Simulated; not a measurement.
# C₂H₅AlBNO: one molecule under many settings

Aim: run C₂H₅AlBNO under a spread of inputs, and see what each costs and gives.

Program: an electronic-structure code, Gaussian basis. Level of theory: the settings change from run to run. These are calculated values, not measurements.

### Step 1. The molecule

An earlier PBE0-D4 in a triple-zeta def2 set relaxation fixed the geometry.

SMILES `C=[N][Al]1[O][B]1C`, 11 atoms, charge 0, spin multiplicity 1.

Atoms are counted from 1 here; the program's logs count them from 0.

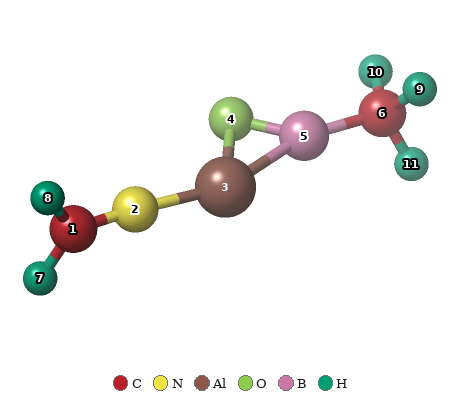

The structure; carbon red, nitrogen yellow, aluminium brown, oxygen green, boron pink, hydrogen teal; atoms are numbered from 1 in the order of the file.

### Step 2. PBE0-DH/def2-SVPD

Set apart from the defaults: multiplicity 3.

Contents of in.yaml:

```yaml
crystal:
  periodic: [false, false, false]
  atoms:
    - {symbol: C, position_ang: [-2.963883, 0.205312, 1.931107]}
    - {symbol: N, position_ang: [-1.936088, 0.025307, 1.253628]}
    - {symbol: Al, position_ang: [-0.531694, -0.364425, 0.304211]}
    - {symbol: O, position_ang: [0.553495, 1.008051, -0.222896]}
    - {symbol: B, position_ang: [1.169356, -0.036938, -0.745606]}
    - {symbol: C, position_ang: [2.435550, -0.309208, -1.592536]}
    - {symbol: H, position_ang: [-3.949004, 0.388176, 1.474490]}
    - {symbol: H, position_ang: [-2.954872, 0.200115, 3.032163]}
    - {symbol: H, position_ang: [3.101893, -1.001267, -1.070690]}
    - {symbol: H, position_ang: [2.977653, 0.616807, -1.806544]}
    - {symbol: H, position_ang: [2.162994, -0.788829, -2.536729]}
basis:
  gaussian: {orbitals: def2-SVPD}
magnetization: {spin_polarized: true, initial_magnetization: 2}
hamiltonian: {xc: {name: PBE0-DH}}
output: {forces: true}
```

Command:

```bash
dft run in.yaml --threads 4 --pin off --events-out ev --progress --plain --max-ram 10444MiB
```

Output (excerpt; [...] marks lines left out):

```text
Functional definition: PBE0-DH
  name "PBE0-DH"
  cite "Brémond & Adamo, J. Chem. Phys. 135, 024106 (2011) doi:10.1063/1.3604569"
  cite "Perdew, Burke & Ernzerhof, Phys. Rev. Lett. 77, 3865 (1996) doi:10.1103/PhysRevLett.77.3865"
[...]
1627 factors; integrals over basis functions are off by at most 1.0e-3 eV
[...]
mean field -12942.74412355 eV, -475.6370736335 hartree, gradient 8.6e-6 eV, S^2 2.014613; 3 other end points of the search recorded, 0 dependent functions left out
10 core orbitals not correlated: weight in the atoms' cores, before any rotation towards them, 1.000 or more for the frozen orbitals, at most 0.000 for the correlated occupied ones
reference -12942.74415485 eV, -475.6370747836 hartree; 16, 14 occupied and 141, 143 virtual orbitals, 1627 factors
second order -26.23841968 eV of doubles, -0.00000000 eV of singles
[...]
Total energy: -12946.02395731 eV, -475.7576053009 hartree
Atom 0 at    -2.963883     0.205312     1.931107 Å, force    -0.547122     0.038204     0.355539 eV/Å
Atom 1 at    -1.936088     0.025307     1.253628 Å, force     0.461679     0.802182    -0.197938 eV/Å
Atom 2 at    -0.531694    -0.364425     0.304211 Å, force    -2.261569    -1.148227     1.309965 eV/Å
Atom 3 at     0.553495     1.008051    -0.222896 Å, force    -0.043187    -1.086893    -0.104189 eV/Å
Atom 4 at     1.169356    -0.036938    -0.745606 Å, force     2.280185     1.307405    -1.305607 eV/Å
Atom 5 at     2.435550    -0.309208    -1.592536 Å, force     0.056587     0.198172    -0.010400 eV/Å
Atom 6 at    -3.949004     0.388176     1.474490 Å, force    -0.092166    -0.032961    -0.040701 eV/Å
Atom 7 at    -2.954872     0.200115     3.032163 Å, force    -0.006991    -0.050516     0.093226 eV/Å
Atom 8 at     3.101893    -1.001267    -1.070690 Å, force     0.063968    -0.081158     0.063147 eV/Å
Atom 9 at     2.977653     0.616807    -1.806544 Å, force     0.128909     0.110761    -0.066696 eV/Å
Atom 10 at     2.162994    -0.788829    -2.536729 Å, force    -0.040294    -0.056967    -0.096346 eV/Å
Dipole moment:     0.279010    -0.016463    -0.183288 e Å
```

Run time: 32 s. Hardware: 4 threads of Arm Neoverse V2, shared host; peak memory 0.96 GiB.

Largest force 2.935 eV/Å, dipole 1.61 D, ⟨S²⟩ 2.015.

### Step 3. rPW86-PBE/def2-TZVPP

This run has unrestricted orbitals, a grid of angular degree 11, D4 dispersion, the search for lower states set to light.

in.yaml, as its differences from that of step 2:

```diff
@@ -15,5 +15,6 @@
 basis:
-  gaussian: {orbitals: def2-SVPD}
-magnetization: {spin_polarized: true, initial_magnetization: 2}
-hamiltonian: {xc: {name: PBE0-DH}}
+  gaussian: {orbitals: def2-TZVPP, final_grid: {core_spheres: 5, valence_spheres: 4, degree: 11}}
+magnetization: {spin_polarized: true, initial_magnetization: 0}
+hamiltonian: {xc: {name: rPW86-PBE}, dispersion: d4}
+scf: {lower_state_search: light}
 output: {forces: true}
```

Launched as before.

Output (excerpt; [...] marks lines left out):

```text
Functional definition: rPW86-PBE
  name "rPW86-PBE"
  cite "Murray, Lee & Langreth, J. Chem. Theory Comput. 5, 2754 (2009) doi:10.1021/ct900365q"
  cite "Perdew, Burke & Ernzerhof, Phys. Rev. Lett. 77, 3865 (1996) doi:10.1103/PhysRevLett.77.3865"
  parent pbe
[...]
1399 factors; their error is unknown
[...]
mean field -12990.59545310 eV, -477.3955775596 hartree, gradient 3.9e-5 eV, S^2 0.000000; 0 other end points of the search recorded, 0 dependent functions left out
[...]
reference -12990.59557564 eV, -477.3955820629 hartree; 25, 25 occupied and 242, 242 virtual orbitals, 1399 factors
Total energy: -12990.82725349 eV, -477.4040960669 hartree
Atom 0 at    -2.963883     0.205312     1.931107 Å, force    -0.596851     0.099097     0.393848 eV/Å
Atom 1 at    -1.936088     0.025307     1.253628 Å, force     0.484440     0.043993    -0.301199 eV/Å
Atom 2 at    -0.531694    -0.364425     0.304211 Å, force    -0.095016    -0.505008     0.005916 eV/Å
Atom 3 at     0.553495     1.008051    -0.222896 Å, force     0.091297     0.528056    -0.003991 eV/Å
Atom 4 at     1.169356    -0.036938    -0.745606 Å, force     0.190808    -0.082798    -0.131336 eV/Å
Atom 5 at     2.435550    -0.309208    -1.592536 Å, force    -0.099055    -0.040678     0.032362 eV/Å
Atom 6 at    -3.949004     0.388176     1.474490 Å, force    -0.127428    -0.002642     0.010909 eV/Å
Atom 7 at    -2.954872     0.200115     3.032163 Å, force    -0.063506    -0.014382     0.108957 eV/Å
Atom 8 at     3.101893    -1.001267    -1.070690 Å, force     0.087605    -0.074968     0.060699 eV/Å
Atom 9 at     2.977653     0.616807    -1.806544 Å, force     0.139743     0.089203    -0.065212 eV/Å
Atom 10 at     2.162994    -0.788829    -2.536729 Å, force    -0.012039    -0.039874    -0.110954 eV/Å
Dipole moment:    -0.136534    -0.147863     0.067524 e Å
```

Wall time 3.5 s (4 threads of Arm Neoverse V2, shared host); peak memory 0.35 GiB.

Largest force 0.722 eV/Å, dipole 1.02 D, ⟨S²⟩ 0.000.

### Step 4. r2SCANh/def2-TZVPP

Options: charge +1, multiplicity 2, D4 dispersion.

in.yaml, as its differences from that of step 3:

```diff
@@ -15,6 +15,5 @@
 basis:
-  gaussian: {orbitals: def2-TZVPP, final_grid: {core_spheres: 5, valence_spheres: 4, degree: 11}}
-magnetization: {spin_polarized: true, initial_magnetization: 0}
-hamiltonian: {xc: {name: rPW86-PBE}, dispersion: d4}
-scf: {lower_state_search: light}
-output: {forces: true}
+  gaussian: {orbitals: def2-TZVPP}
+total_charge: 1
+magnetization: {spin_polarized: true, initial_magnetization: 1}
+hamiltonian: {xc: {name: r2SCANh}, dispersion: d4}
```

Same command.

Output (excerpt; [...] marks lines left out):

```text
Functional definition: r2SCANh
  name "r2SCANh"
  cite "Bursch, Neugebauer, Ehlert & Grimme, J. Chem. Phys. 156, 134105 (2022) doi:10.1063/5.0086040"
  cite "Furness, Kaplan, Ning, Perdew & Sun, J. Phys. Chem. Lett. 11, 8208 (2020) doi:10.1021/acs.jpclett.0c02405"
  cite "Furness, Kaplan, Ning, Perdew & Sun, J. Phys. Chem. Lett. 11, 9248 (2020) doi:10.1021/acs.jpclett.0c03077"
  parent r2scan
[...]
1399 factors; their error is unknown
[...]
mean field -12957.22958443 eV, -476.1694045021 hartree, gradient 1.4e-5 eV, S^2 0.757590; 3 other end points of the search recorded, 0 dependent functions left out
reference -12957.22960174 eV, -476.1694051381 hartree; 25, 24 occupied and 242, 243 virtual orbitals, 1399 factors
Total energy: -12957.27776209 eV, -476.1711749986 hartree
```

Run time: 19 s. Hardware: 4 threads of Arm Neoverse V2, shared host; peak memory 0.93 GiB.

⟨S²⟩ 0.758.

### Step 5. SPW92/def2-mTZVPP

Options: charge -1, multiplicity 2, density fitting with cc-pVTZ-jkfit.

in.yaml, as its differences from that of step 4:

```diff
@@ -15,5 +15,6 @@
 basis:
-  gaussian: {orbitals: def2-TZVPP}
-total_charge: 1
+  gaussian: {orbitals: def2-mTZVPP, fitting: {mean_field: cc-pVTZ-jkfit}}
+total_charge: -1
 magnetization: {spin_polarized: true, initial_magnetization: 1}
-hamiltonian: {xc: {name: r2SCANh}, dispersion: d4}
+hamiltonian: {xc: {name: SPW92}}
+output: {forces: true}
```

The command is unchanged.

Output (excerpt; [...] marks lines left out):

```text
Functional definition: SPW92
  name "SPW92"
  cite "Dirac, Proc. Camb. Phil. Soc. 26, 376 (1930) doi:10.1017/S0305004100016108"
  cite "Slater, Phys. Rev. 81, 385 (1951) doi:10.1103/PhysRev.81.385"
  cite "Perdew & Wang, Phys. Rev. B 45, 13244 (1992) doi:10.1103/PhysRevB.45.13244"
[...]
666 factors; integrals over basis functions are off by at most 2.7e-1 eV
[...]
mean field -12886.04440886 eV, -473.5533975511 hartree, gradient 6.0e-6 eV, S^2 0.751473; 6 other end points of the search recorded, 0 dependent functions left out
[...]
reference -12886.04445525 eV, -473.5533992556 hartree; 26, 25 occupied and 126, 127 virtual orbitals, 666 factors
Total energy: -12886.04445525 eV, -473.5533992556 hartree
Atom 0 at    -2.963883     0.205312     1.931107 Å, force    -2.395680     0.367928     1.574081 eV/Å
Atom 1 at    -1.936088     0.025307     1.253628 Å, force     3.214886     0.118555    -2.040347 eV/Å
Atom 2 at    -0.531694    -0.364425     0.304211 Å, force    -0.995931    -1.121208     0.503544 eV/Å
Atom 3 at     0.553495     1.008051    -0.222896 Å, force     0.438609     1.192492    -0.133069 eV/Å
Atom 4 at     1.169356    -0.036938    -0.745606 Å, force    -0.179017    -1.177608    -0.034414 eV/Å
Atom 5 at     2.435550    -0.309208    -1.592536 Å, force    -0.030571     0.557350     0.089918 eV/Å
Atom 6 at    -3.949004     0.388176     1.474490 Å, force    -0.392848     0.005811    -0.077220 eV/Å
Atom 7 at    -2.954872     0.200115     3.032163 Å, force    -0.098005    -0.050844     0.384956 eV/Å
Atom 8 at     3.101893    -1.001267    -1.070690 Å, force     0.146114    -0.208223     0.187940 eV/Å
Atom 9 at     2.977653     0.616807    -1.806544 Å, force     0.423885     0.462096    -0.205605 eV/Å
Atom 10 at     2.162994    -0.788829    -2.536729 Å, force    -0.131441    -0.146348    -0.249785 eV/Å
Dipole moment:     0.541587     0.154885    -0.330319 e Å
```

Wall time 2.9 s (4 threads of Arm Neoverse V2, shared host); peak memory 0.25 GiB.

Largest force 3.810 eV/Å, ⟨S²⟩ 0.751.

### Step 6. SVWN5/def2-SVPD

Options: multiplicity 3, atoms shaken by 0.08 Å.

Contents of in.yaml:

```yaml
crystal:
  periodic: [false, false, false]
  atoms:
    - {symbol: C, position_ang: [-2.954575, 0.163826, 1.905307]}
    - {symbol: N, position_ang: [-1.854672, -0.080444, 1.385141]}
    - {symbol: Al, position_ang: [-0.626746, -0.349050, 0.264466]}
    - {symbol: O, position_ang: [0.624370, 0.997665, -0.156597]}
    - {symbol: B, position_ang: [1.134301, -0.013920, -0.865922]}
    - {symbol: C, position_ang: [2.485248, -0.477495, -1.593235]}
    - {symbol: H, position_ang: [-3.941188, 0.394147, 1.513838]}
    - {symbol: H, position_ang: [-3.008459, 0.163327, 3.062758]}
    - {symbol: H, position_ang: [3.134543, -1.004429, -0.976990]}
    - {symbol: H, position_ang: [2.925222, 0.600321, -1.807821]}
    - {symbol: H, position_ang: [2.220873, -0.722404, -2.562249]}
basis:
  gaussian: {orbitals: def2-SVPD}
magnetization: {spin_polarized: true, initial_magnetization: 2}
hamiltonian: {xc: {name: SVWN5}}
output: {forces: true}
```

The command is unchanged.

Output (excerpt; [...] marks lines left out):

```text
Functional definition: SVWN5
  name "SVWN5"
  cite "Dirac, Proc. Camb. Phil. Soc. 26, 376 (1930) doi:10.1017/S0305004100016108"
  cite "Slater, Phys. Rev. 81, 385 (1951) doi:10.1103/PhysRev.81.385"
  cite "Vosko, Wilk & Nusair, Can. J. Phys. 58, 1200 (1980) doi:10.1139/p80-159"
[...]
1406 factors; their error is unknown
[...]
mean field -12874.81997232 eV, -473.1409071162 hartree, gradient 2.0e-5 eV, S^2 2.003181; 8 other end points of the search recorded, 0 dependent functions left out
[...]
reference -12874.82002613 eV, -473.1409090938 hartree; 26, 24 occupied and 141, 143 virtual orbitals, 1406 factors
Total energy: -12874.82002613 eV, -473.1409090938 hartree
Atom 0 at    -2.954575     0.163826     1.905307 Å, force    -1.354491     0.130263     3.638696 eV/Å
Atom 1 at    -1.854672    -0.080444     1.385141 Å, force     0.835804     0.407020    -0.897078 eV/Å
Atom 2 at    -0.626746    -0.349050     0.264466 Å, force     0.901884    -0.315403    -0.478783 eV/Å
Atom 3 at     0.624370     0.997665    -0.156597 Å, force     0.220067    -1.363814     0.125164 eV/Å
Atom 4 at     1.134301    -0.013920    -0.865922 Å, force     0.849154     0.637207    -1.019209 eV/Å
Atom 5 at     2.485248    -0.477495    -1.593235 Å, force    -1.924171     5.306450     1.399390 eV/Å
Atom 6 at    -3.941188     0.394147     1.513838 Å, force    -0.642191    -0.052135    -1.113723 eV/Å
Atom 7 at    -3.008459     0.163327     3.062758 Å, force     0.065023     0.108593    -0.839873 eV/Å
Atom 8 at     3.134543    -1.004429    -0.976990 Å, force     1.690447    -1.684364     1.022059 eV/Å
Atom 9 at     2.925222     0.600321    -1.807821 Å, force    -0.280042    -1.408782     0.660890 eV/Å
Atom 10 at     2.220873    -0.722404    -2.562249 Å, force    -0.361484    -1.765035    -2.497533 eV/Å
Dipole moment:     0.148547    -0.088595    -0.291160 e Å
```

Run time: 4.3 s. Hardware: 4 threads of Arm Neoverse V2, shared host; peak memory 0.31 GiB.

Largest force 5.815 eV/Å, dipole 1.63 D, ⟨S²⟩ 2.003.

(Continued in part 2 of 2.)
